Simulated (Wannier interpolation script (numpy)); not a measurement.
# BaZn: spin Hall effect against filling

BaZn in the cubic space group Pm3̄m, with a = 4.079 Å. Bands with spin–orbit coupling from PBEsol in the unnamed code were turned into Wannier functions on 4 × 4 × 4 k-points and interpolated to 76 × 76 × 76 for the sum, with Fermi occupations at 300 K. In σ^z_xy the upper letter is the direction of the spin, the lower ones those of current and field. The unit, (ħ/e) S/cm, gives half the numbers of ħ/2e. In this cubic crystal one number holds for every such set of perpendicular axes, up to the sign.

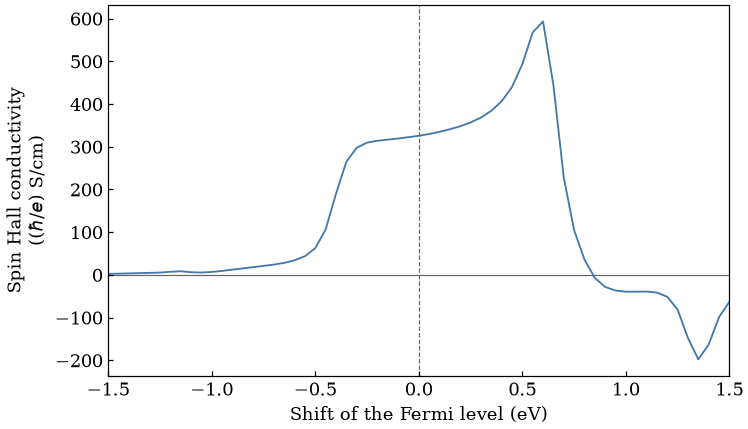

## Exercises

1. How large is the spin Hall conductivity at the Fermi level?
2. Does the sign change within the plot, and where?
3. Would a small change of filling matter?

## Answers

1. 326 (ħ/e) S/cm.
2. Yes, at about +0.85 eV.
3. Not much: within ±0.1 eV the value runs from 319 to 335 (ħ/e) S/cm.

Quantum ESPRESSO, with its own potentials, gives 312 (ħ/e) S/cm for the same cell. Small kinks in the curve can come from the finite mesh. Shifting the Fermi level leaves the bands as they are, which real doping does only roughly. Impurity scattering (skew scattering, side jump) isn't included. The run says nothing on whether this crystal structure is the stable one.

Values given without a source come from calculations.

Cost of the run (Wannier interpolation script, sums over meshes up to 76×76×76, PBEsol, spin-orbit, BaZn, 2 atoms, k-mesh 4×4×4, cutoff 420 eV): 47 s of wall time on 2 threads of Arm Neoverse V2, shared host. The earlier runs whose files it reads are not counted.
